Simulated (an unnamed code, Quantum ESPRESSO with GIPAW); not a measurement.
# Solid-state NMR of HgF2 by GIPAW

Wanted: NMR shieldings for each site of HgF2.

Calculated with Quantum ESPRESSO with GIPAW 8.0dev (patched build); DFT, PBEsol, plane-wave PAW (pslibrary 1.0.0 recipes), scalar-relativistic, GIPAW; a patched development version of the program.

The database entry behind the starting cell differs from later determinations by our own check (an entry of 1933 in kX units), so it need not match the best structure at ambient conditions.

## Step 1: Set-up

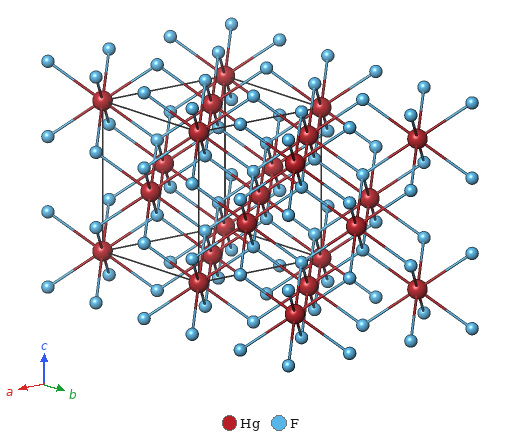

The starting structure, seen from a free direction (mercury red, fluorine blue). 1×2×1 cells are drawn. This picture shows the conventional cell, with its axes. Some periodic images of atoms are drawn too.

Coordinates:

```cif
data_structure
_symmetry_space_group_name_H-M 'P 1'
_symmetry_Int_Tables_number 1
_cell_length_a 3.9174
_cell_length_b 3.9174
_cell_length_c 3.9174
_cell_angle_alpha 60.000
_cell_angle_beta 60.000
_cell_angle_gamma 60.000
_cell_volume 42.51
loop_
_atom_site_label
_atom_site_type_symbol
_atom_site_fract_x
_atom_site_fract_y
_atom_site_fract_z
_atom_site_occupancy
Hg1 Hg 0.00000 0.00000 0.00000 1
F2 F 0.75000 0.75000 0.75000 1
F3 F 0.25000 0.25000 0.25000 1
```

The cell is an entry of the Crystallography Open Database; it need not be the form that is stable at ambient conditions.

## Step 2: The SCF step

First the ground state. The response equations take the occupied wavefunctions as exact, so conv_thr is set much tighter than for an energy. No empty states are asked for: the response is solved without them. The mesh has a spacing of 0.15 Å⁻¹ at most. The PAW files were made with ld1.x from the pslibrary 1.0.0 recipes, with GIPAW reconstruction switched on (the recipe of F slightly mended, as the packaged one fails to give a sound file).

scf.in reads:

```
&control
  calculation = 'scf'
  prefix = 'x'
  outdir = './tmp/'
  pseudo_dir = './'
/
&system
  ibrav = 0
  nat = 3
  ntyp = 2
  ecutwfc = 55
  ecutrho = 390
  nbnd = 13
/
&electrons
  conv_thr = 1.0d-10
  mixing_beta = 0.7
  electron_maxstep = 100
/
ATOMIC_SPECIES
  Hg 200.592 Hg.pbesol-n-kjpaw_psl.1.0.0-gipaw.UPF
  F 18.998 F.pbesol-n-kjpaw_psl.1.0.0-gipaw.UPF
CELL_PARAMETERS angstrom
  0.00000000 2.77000000 2.77000000
  2.77000000 0.00000000 2.77000000
  2.77000000 2.77000000 0.00000000
ATOMIC_POSITIONS crystal
  Hg 0.00000000 0.00000000 0.00000000
  F 0.75000000 0.75000000 0.75000000
  F 0.25000000 0.25000000 0.25000000
K_POINTS automatic
  14 14 14 0 0 0
```

The run is started by

```bash
mpirun -np 4 pw.x -nk 4 -in scf.in > scf.out
```

The log of the run:

```text
using ibrav=0 with symmetry is DISCOURAGED, use correct ibrav instead

     bravais-lattice index     =            0
     lattice parameter (alat)  =       7.4028  a.u.
     unit-cell volume          =     286.8573 (a.u.)^3
     number of atoms/cell      =            3
     number of atomic types    =            2
     number of electrons       =        26.00
     number of Kohn-Sham states=           13
     kinetic-energy cutoff     =      55.0000  Ry
     charge density cutoff     =     390.0000  Ry
     scf convergence threshold =      1.0E-10
     mixing beta               =       0.7000
     number of iterations used =            8  plain     mixing
     Exchange-correlation= SLA-PW-PSX-PSC
                           (   1   4  10   8   0   0   0)
[...]
Hg               12.00   200.59200     Hg( 1.00)
     F                 7.00    18.99800     F ( 1.00)

     48 Sym. Ops., with inversion, found
[...]
number of k points=   104

     Number of k-points >= 100: set verbosity='high' to print them.

     Dense  grid:    37309 G-vectors     FFT dimensions: (  48,  48,  48)

     Smooth grid:    15665 G-vectors     FFT dimensions: (  36,  36,  36)

     Initial potential from superposition of free atoms

     starting charge      25.9999, renormalised to      26.0000
     Starting wfcs are   17 randomized atomic wfcs

     Self-consistent Calculation

     iteration #  1     ecut=    55.00 Ry     beta= 0.70
     Davidson diagonalization with overlap
     ethr =  1.00E-02,  avg # of iterations =  1.0

     total energy              =    -911.55812363 Ry
     estimated scf accuracy    <       0.43209799 Ry

     iteration #  2     ecut=    55.00 Ry     beta= 0.70
     Davidson diagonalization with overlap
     ethr =  1.66E-03,  avg # of iterations =  4.0

     total energy              =    -911.68108933 Ry
     estimated scf accuracy    <       0.65499051 Ry

     iteration #  3     ecut=    55.00 Ry     beta= 0.70
     Davidson diagonalization with overlap
     ethr =  1.66E-03,  avg # of iterations =  3.2

     total energy              =    -911.79416072 Ry
     estimated scf accuracy    <       0.00702055 Ry

[...]
total energy              =    -911.80481392 Ry
[...]
iteration # 24     ecut=    55.00 Ry     beta= 0.70
     Davidson diagonalization with overlap
     ethr =  1.01E-12,  avg # of iterations = 12.4

     total energy              =    -911.80481392 Ry
     estimated scf accuracy    <       0.00000001 Ry

     iteration # 25     ecut=    55.00 Ry     beta= 0.70
     Davidson diagonalization with overlap
     ethr =  1.01E-12,  avg # of iterations =  9.2

     End of self-consistent calculation
     [one-electron energies left out]

!    total energy              =    -911.80481392 Ry
     total all-electron energy =    -39633.114913 Ry
     estimated scf accuracy    <          6.5E-12 Ry

     The total energy is the sum of the following terms:
     one-electron contribution =     -45.97818583 Ry
     hartree contribution      =      46.28648180 Ry
     xc contribution           =     -50.83025823 Ry
     ewald contribution        =    -141.92083192 Ry
     one-center paw contrib.   =    -719.36201973 Ry

     convergence has been achieved in  25 iterations
[...]
JOB DONE.
```

The job ended after 48 s (4 MPI ranks of Intel Xeon Platinum 8375C at 2.90GHz (Ice Lake), shared host; peak memory 0.49 GiB; 3.2 min of CPU time).

It converged in 25 cycles to an estimated accuracy of 7e-12 Ry, on 104 irreducible k-points.

## Step 3: Shieldings

The job finds the current that a weak uniform field induces (applied as a long wave, q_gipaw) and the field that this current makes at each nucleus. On atoms with p or d valence electrons much of the paramagnetic part arises close to the nucleus, where the PAW partial waves rebuild the true states. pawproj makes the reconstruction use the PAW data sets' own projectors.

nmr.in reads:

```
&inputgipaw
  job = 'nmr'
  prefix = 'x'
  tmp_dir = './tmp/'
  restart_mode = 'from_scratch'
  verbosity = 'low'
  q_gipaw = 0.01
  spline_ps = .true.
  conv_threshold = 1.0d-14
  use_nmr_macroscopic_shape = .false.
  pawproj(1) = .true.
  pawproj(2) = .true.
/
```

The run is started by

```bash
mpirun -np 4 gipaw.x -in nmr.in > nmr.out
```

The log of the run:

```text
[banner, memory and clock lines left out]
[a note of our patched build left out]

     Parallelizing q-star over 1 images

     IMPORTANT: XC functional enforced from input :
     Exchange-correlation= PBESOL
                           (   1   4  10   8   0   0   0)
     Any further DFT definition will be discarded
     Please, verify this is what you really want

[...]
alpha_pv=     42.0444 eV

     spline_ps is .false., expect some extrapolation errors

     q-space interpolation up to    66.00 Rydberg

     GIPAW job: nmr
     NMR macroscopic correction: no
[...]
Computing the magnetic susceptibility     isolve=0    ethr=  0.1000E-13
     Starting from scratch
     k-point #    1 of   104      pool #  1    cpu time:       1.3
[...]
End of magnetic susceptibility calculation

     f-sum rule (1st term):
           -19.9944          0.0000          0.0000
             0.0000        -19.9944          0.0000
             0.0000          0.0000        -19.9944

     f-sum rule (2nd term):
            -0.7086         -0.0000          0.0000
            -0.0000         -0.7086          0.0000
             0.0000          0.0000         -0.7086

     f-sum rule (should be   -20.6982):
           -20.7030          0.0000          0.0000
             0.0000        -20.7030          0.0000
             0.0000          0.0000        -20.7030

[... susceptibilities left out ...]
     Contributions to the NMR chemical shifts: -------------------------------

     Macroscopic shape contribution in ppm:                    0.00
             0.0000          0.0000          0.0000
             0.0000          0.0000          0.0000
             0.0000          0.0000          0.0000

     Core contribution in ppm:

     Atom  1  Hg  pos: (  0.000000  0.000000  0.000000)  core sigma:       10672.24
     Atom  2  F   pos: (  1.060660  1.060660  1.060660)  core sigma:         305.83
     Atom  3  F   pos: (  0.353553  0.353553  0.353553)  core sigma:         305.83

     Bare contribution in ppm:

     Atom  1  Hg  pos: (  0.000000  0.000000  0.000000)  bare sigma:          19.66
[...]
Atom  2  F   pos: (  1.060660  1.060660  1.060660)  bare sigma:          95.59
[...]
Atom  3  F   pos: (  0.353553  0.353553  0.353553)  bare sigma:          95.59
[...]
Diamagnetic contribution in ppm:

     Atom  1  Hg  pos: (  0.000000  0.000000  0.000000)  dia sigma:          83.03
[...]
Atom  2  F   pos: (  1.060660  1.060660  1.060660)  dia sigma:          42.38
[...]
Atom  3  F   pos: (  0.353553  0.353553  0.353553)  dia sigma:          42.38
[...]
Paramagnetic contribution in ppm:

     Atom  1  Hg  pos: (  0.000000  0.000000  0.000000)  para sigma:       -6087.56
[...]
Atom  2  F   pos: (  1.060660  1.060660  1.060660)  para sigma:         268.94
[...]
Atom  3  F   pos: (  0.353553  0.353553  0.353553)  para sigma:         268.94
[...]
Paramagnetic US occ-occ contribution in ppm:

     Atom  1  Hg  pos: (  0.000000  0.000000  0.000000)  para_oo sigma:         -20.16
[...]
Atom  2  F   pos: (  1.060660  1.060660  1.060660)  para_oo sigma:           2.27
[...]
Atom  3  F   pos: (  0.353553  0.353553  0.353553)  para_oo sigma:           2.27
[...]
Paramagnetic US L_R Q_R contribution in ppm:

     Atom  1  Hg  pos: (  0.000000  0.000000  0.000000)  para_lq sigma:        3794.77
[...]
Atom  2  F   pos: (  1.060660  1.060660  1.060660)  para_lq sigma:        -376.06
[...]
Atom  3  F   pos: (  0.353553  0.353553  0.353553)  para_lq sigma:        -376.06
[...]
Total NMR chemical shifts in ppm: ---------------------------------------
     (adopting the Simpson convention for anisotropy and asymmetry)-----------

     Atom  1  Hg  pos: (  0.000000  0.000000  0.000000)  Total sigma:        8461.99
          8461.9902          0.0000         -0.0000
             0.0000       8461.9902          0.0000
            -0.0000         -0.0000       8461.9902

     Hg      1    anisotropy:      0.00    eta:    0.0000
[...]
Atom  2  F   pos: (  1.060660  1.060660  1.060660)  Total sigma:         338.94
           338.9395          0.0000         -0.0000
             0.0000        338.9395          0.0000
            -0.0000          0.0000        338.9395

     F       2    anisotropy:      0.00    eta:    0.0000
[...]
Atom  3  F   pos: (  0.353553  0.353553  0.353553)  Total sigma:         338.94
[... its tensor is left out ...]
```

Wall time 6.9 min (4 MPI ranks); peak memory 0.33 GiB.

The f-sum rule is met to 0.0048 of 20.7 (0.02 %). Converged shieldings require that this miss be small, but a small miss does not prove them.

From the symmetric part of each tensor, with principal values σ11 ≤ σ22 ≤ σ33: σ_iso is their mean, the span is σ33 − σ11 and the skew 3(σ_iso − σ22)/span. (gipaw.x prints an anisotropy in another convention.)

| site | atom no. | atoms in cell | σ_iso (ppm) | span (ppm) | skew |
| --- | --- | --- | --- | --- | --- |
| Hg | 1 | 1 | 8462 | 0 | - |
| F | 2 | 2 | 338.9 | 0.0 | - |

The macroscopic shape term is switched off. For a spherical sample the valence susceptibility of this run would add about 7 ppm to every site, a rough estimate, since the susceptibility converges slowly and lacks part of the PAW terms. Differences within the crystal don't depend on it, but shieldings of different compounds can't be compared to better than a few ppm without it.

Hg and F sit on cubic site symmetry, where the tensor must be isotropic.

How the isotropic values are made up (ppm). The core part is that of the free atom's core; bare is the current of the smooth valence states; the last two are what the PAW spheres add to the diamagnetic and the paramagnetic current:

| site | core | bare | reconstruction, dia | reconstruction, para |
| --- | --- | --- | --- | --- |
| Hg | 10672.2 | 19.7 | 83.0 | -2313.0 |
| F | 305.8 | 95.6 | 42.4 | -104.9 |

## Step 4: NMR parameters by site

Covalently bonded atoms count as neighbours within 1.18 times the sum of their radii. Otherwise a cation's neighbours lie within 1.2 times its shortest bond (1.3 for large cations, each anion's radius taken off where they differ), and an anion's are the cations that count it.

| site | atom no. | atoms in cell | surroundings | bonds (Å) | σ_iso (ppm) |
| --- | --- | --- | --- | --- | --- |
| Hg | 1 | 1 | HgF8 | 2.399 | 8462 |
| F | 2 | 2 | bound to Hg4 | 2.399 | 338.9 |

## Step 5: Other settings and structures

Each row names what was changed: another mesh tests the sampling of the zone; another functional shows how far the paramagnetic term hangs on the exchange-correlation form; another cutoff tests the basis.

Changes of σ_iso (ppm) against the run above (PBEsol, cutoffs 55 and 390 Ry, mesh 14×14×14, 31 min). Times are CPU times of pw.x and gipaw.x together, on 4 MPI ranks of Intel Xeon Platinum 8375C at 2.90GHz (Ice Lake), shared host; on a shared host they are rough. A run is marked as doubtful where the f-sum miss passes 0.015 electrons, or that much for each three atoms in larger cells (with Tl, Pb, Hg, Bi or Sn a third of that, or a mesh spacing over 0.26 Å⁻¹), or where the susceptibility is unphysically large.

| run | CPU time | f-sum miss | Hg | F |
| --- | --- | --- | --- | --- |
| mesh 17×17×17 | 46 min | 0.0048 | -0.0 | +0.0 |
| LDA | 25 min | 0.0048 | -86.3 | -6.0 |
| cutoffs 40 and 390 Ry (marked) | 18 min | 0.028 | +4.8 | +0.2 |
| mesh 9×9×9 (marked) | 8.6 min | 0.0052 | +0.4 | -1.2 |
| Wu-Cohen | 25 min | 0.0048 | +12.3 | -0.5 |
| cutoffs 70 and 420 Ry | 39 min | 9.0e-4 | +0.9 | -0.4 |

The largest move is -86.3 ppm, on Hg, from LDA.

## Step 6: Outcome

* 19F shielding without shape term: 338.9 ppm
* 199Hg shielding without shape term: 8462 ppm

In words: 19F has one site (bound to Hg4), with isotropic shielding 338.9 ppm (shape term left out). A shift needs a reference, δ = σ_ref − σ, fixed on measured compounds; for 19F of this kind at this level too few were at hand, or they scattered too widely about a line, so none is given. Going to mesh 17×17×17 changes no isotropic shielding by more than 0.04 ppm, so the main run is converged in that respect. Going to cutoffs 70 and 420 Ry changes no isotropic shielding by more than 0.87 ppm, so the main run is converged in that respect. The largest change with the functional is 86.3 ppm in absolute shielding; part of that drops out once each functional has its own reference line. Spin-orbit coupling is missing, which matters for Hg and for the light atoms bound to such centres. The scalar-relativistic files are used with non-relativistic response operators, which weighs most on the heavy atoms' own shieldings. This build of gipaw.x prints that it is not audited and that its numbers are no references by themselves. It also reports spline_ps as false although the input sets it; why was not traced. pw.x warned of eigenvalues not converged in some cycles of 1 ground-state run, which then met the threshold.

[Banner, clock, file and message-heading lines were taken out of the pw.x and gipaw.x logs.]

[Logs are printed without paths, hosts, clocks, repeated set-up lines and the standing remarks that a program may print on its own settings, such as how far it seeks lower states.]

[Hosts, paths, dates, database ids (printed as entryN), source tags and the programs' standing remarks are cut or masked in the printed files.]

[Where no reference line passes its bar on scatter, no shift is given, so a measured shift of this compound may stand uncompared.]
